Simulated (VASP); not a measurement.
# SmS: crystal structure

SmS, trigonal, space group R3̄m (No. 166), with a = 4.078 Å and c = 10.142 Å. The picture shows the structure after relaxing cell and atoms with PBE in VASP.

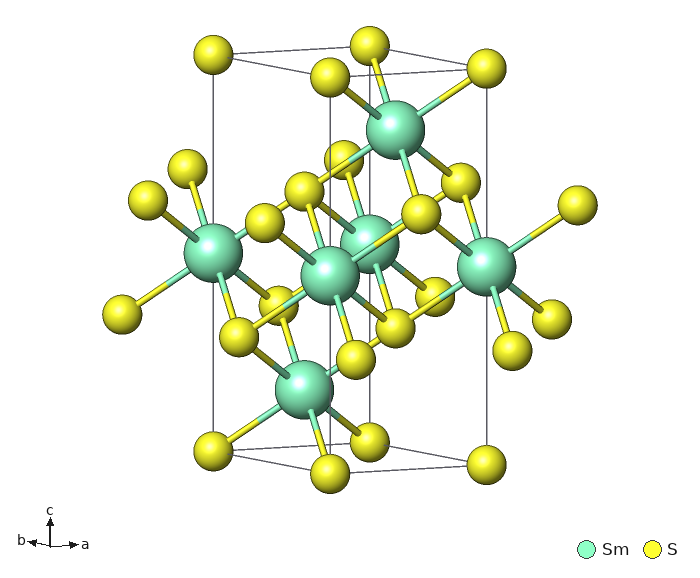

The frame is the conventional cell. Atoms beyond the cell are drawn where they complete the neighbours of those inside.

Around each Sm lie six S, at the corners of a regular octahedron, 2.90 Å away. The SmS₆ octahedra share edges and corners with one another. Each S is bound to six Sm. The bonds link all atoms into one three-dimensional net.

The conventional cell holds 3 formula units in 146.1 Å³, which makes a density of 6.22 g/cm³. The structure is taken as given: this run doesn't tell whether it is the form that the compound takes at room conditions.

Measured cost: 11 min on 8 MPI ranks of Intel Xeon Platinum 8259CL at 2.50GHz (Skylake/Cascade Lake), shared host (VASP, cell relaxation, PBE, spin-polarised, SmS, 4 atoms, k-mesh 10×10×10, cutoff 450 eV).
